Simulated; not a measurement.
**Energy of TiAl along a strain of the cell**

System: TiAl (P4/mmm, 2 atoms in the cell).
Method: DFT PBE, scalar-relativistic, plane waves, PAW, PAW set soft_1, no spin polarisation.

The 6 runs differ only in the geometry, by a strain of the cell at fixed fractional positions. Against run 4, the strain is εzz = η. The structure derives from an entry of the Crystallography Open Database.

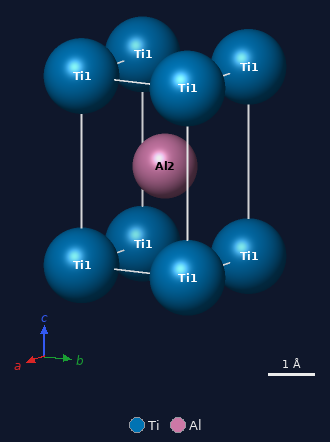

Figure 1. The structure of run 4 (spheres-only view of the cell of the calculation, seen at an oblique angle; atoms are numbered from 1 in the order of the input).

### Input of run 4
```yaml
crystal:
  lattice:
    - [2.6807, 0.0, 0.0]
    - [0.0, 2.6807, 0.0]
    - [0.0, 0.0, 4.2397]
  atoms:
    - { symbol: Ti, position: [0.0, 0.0, 0.0] }
    - { symbol: Al, position: [0.5, 0.5, 0.5] }
basis:
  ecutwfc: 520.0
kpoints:
  mp_grid: { grid: [16, 16, 12] }
hamiltonian:
  xc: pbe
  pseudopotentials: { kind: paw, paw: { folder: soft_1 } }
scf:
  occupations: { method: gaussian, width: 0.15 }
output:
  forces: true
  stress: true
  eigenvalues: true
```

Command:
```bash
dft run input.yaml --threads 1 --pin off --max-ram 2048MiB --backend cpu --events-out ev --progress --plain --runs-dir out
```

Lattice vectors (Å) and fractional positions of run 4:
```
   2.680700    0.000000    0.000000
   0.000000    2.680700    0.000000
   0.000000    0.000000    4.239700
Ti  0.000000  0.000000  0.000000
Al  0.500000  0.500000  0.500000
```

Run 2 differs from it as follows:
```diff
-    - [0.0, 0.0, 4.2397]
+    - [0.0, 0.0, 3.9136]
```

### Results, with one run withheld

| run | strain parameter η (%) | free energy per atom, from the lowest run given (meV) | pressure (GPa) |
| --- | --- | --- | --- |
| 1 | −11.5386 | 173.25 | 30.05 |
| 2 | −7.6916 | ? | ? |
| 3 | −3.8455 | 21.81 | 14.17 |
| 4 | 0.0000 | 0.00 | 8.15 |
| 5 | 3.8470 | 6.85 | 3.26 |
| 6 | 7.6939 | 38.06 | −0.64 |

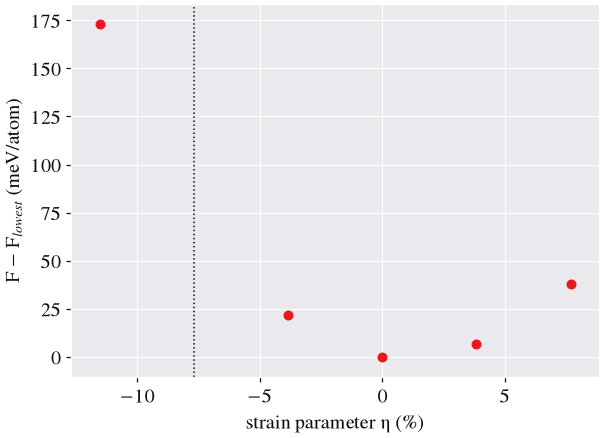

Figure 2. Free energy per atom of the runs given; the dotted line marks run 2.

What should run 2 give?

A cubic polynomial in the coordinate, fitted to the 5 runs given, misses them by at most 0.12 meV per atom. With x = η + 0.7686, it reads F = 1.7887 − 3.2599 x + 1.0164 x² − 0.014773 x³ (meV per atom). At run 2 it gives 77.97 meV per atom, and the run itself gives 78.36. The fit has its minimum at η = 0.8954 %.

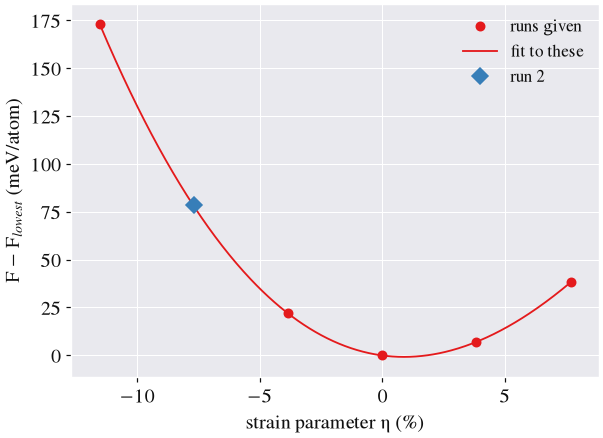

Figure 3. The fit and the withheld run.

### Output, shortened to warnings, some set-up lines, iterations and results (run 2)
```
Basis set: ecut = 520 eV, 739 PW (Γ), exchange–correlation on 40×40×60 points (8 copies of the dense FFT grid, shifted against one another)
Symmetry: 16 space group operations
k-points: 315 of 3072
Initial density: superposition of atomic densities (chi_scale 0.1, normalization cell, long waves kept (reshape's long-wave potential 0.00 eV rms))
[...]
SCF iter   1: F=—  HF=-3037.971341 eV  |F-HF|=—  |Δ(HF+E_count)|=         —  Δρ=4.41e-2  dr2=5.32e-1  ethr=3.10e-3  ⟨swp⟩=4.9  Hψ=18827  notcnv=0
SCF iter   2: F=—  HF=-3037.826185 eV  |F-HF|=—  |Δ(HF+E_count)|=   1.45e-1  Δρ=2.44e-2  dr2=2.07e-1  ethr=3.10e-3  ⟨swp⟩=2.0  Hψ=7587  notcnv=0  defer=44
SCF iter   3: F=—  HF=-3037.735938 eV  |F-HF|=—  |Δ(HF+E_count)|=   9.02e-2  Δρ=3.59e-3  dr2=5.04e-3  ethr=1.38e-3  ⟨swp⟩=2.0  Hψ=6198  notcnv=0  defer=47
SCF iter   4: F=—  HF=-3037.734569 eV  |F-HF|=—  |Δ(HF+E_count)|=   1.37e-3  Δρ=8.80e-4  dr2=2.37e-4  ethr=3.36e-5  ⟨swp⟩=2.1  Hψ=6697  notcnv=0  defer=32
SCF iter   5: F=—  HF=-3037.734512 eV  |F-HF|=—  |Δ(HF+E_count)|=   5.71e-5  Δρ=1.79e-4  dr2=7.98e-6  ethr=1.58e-6  ⟨swp⟩=2.4  Hψ=4868  notcnv=0  defer=32
SCF iter   6: F=—  HF=-3037.734436 eV  |F-HF|=—  |Δ(HF+E_count)|=   7.58e-5  Δρ=2.73e-5  dr2=1.27e-7  ethr=5.32e-8  ⟨swp⟩=2.4  Hψ=5377  notcnv=0  defer=32
SCF iter   7: F=-3037.734436 eV  HF=-3037.734436 eV  |F-HF|=1.00e-11  |Δ(HF+E_count)|=   1.74e-8  Δρ=2.46e-6  dr2=9.70e-10  ethr=6.67e-10  ⟨swp⟩=4.8  Hψ=15562  notcnv=0
SCF 1 converged in 7 iterations: F = -3037.734436 eV  dr2 = 9.70e-10
SCF converged after 7 iterations
Free energy (F): -3037.734436 eV
Harris-Foulkes:  -3037.734436 eV  (|F-HF|=1.00e-11)
Internal energy: -3037.715775 eV  (E = F + TS)
E sigma→0 (E₀):  -3037.725106 eV
Entropy (-TS):   -0.018662 eV (-9.331 meV/atom)
Fermi energy:    12.895918 eV
--- Per-component energies (eV) ---
  E_band       = -134.810741
  E_kinetic    = 310.783843
  E_local      = -1070.328374  (includes V_loc(G=0)·N_el)
  E_nonlocal   = 72.914247
  E_hartree    = 454.730935
  E_xc         = -156.647736
  E_vxc        = -178.346018  (∫ρ·V_xc dr)
  E_paw        = -1513.140959  (= ΣΔE_a)
  E_vpaw       = -179.296320  (= ΣTr[D̂ρ^β])
  E_aug_tail   = -0.000027  (compensation charges beyond the density's cutoff)
  E_ewald      = -1136.027705
  E_smearing   = -0.018662  (= −TS)
  E_closure    = -0.000000  (closes the sum)
  Σ components = -3037.734436   (vs F -3037.734436, Δ=0.00e0)
--- Forces (eV/Å), atoms counted from 1 ---
  atom   1  Ti     0.00000000     0.00000000     0.00000000
  atom   2  Al     0.00000000     0.00000000     0.00000000
  max |Σ_I F_I| component: 4.19e-31 eV/Å
--- Stress (GPa, compression-positive) ---
       21.907147       0.000000       0.000000
        0.000000      21.907147       0.000000
        0.000000       0.000000      20.661665
  P = ⅓ Tr σ = 21.4920 GPa (214.920 kbar)
```

Run times: 6 timed runs behind this (PBE single point; inputs of 2 atoms) took 7 to 10 s of wall time each (median 7.9 s), on one thread of Arm Neoverse V1. The hosts were shared, and the program was a development build.
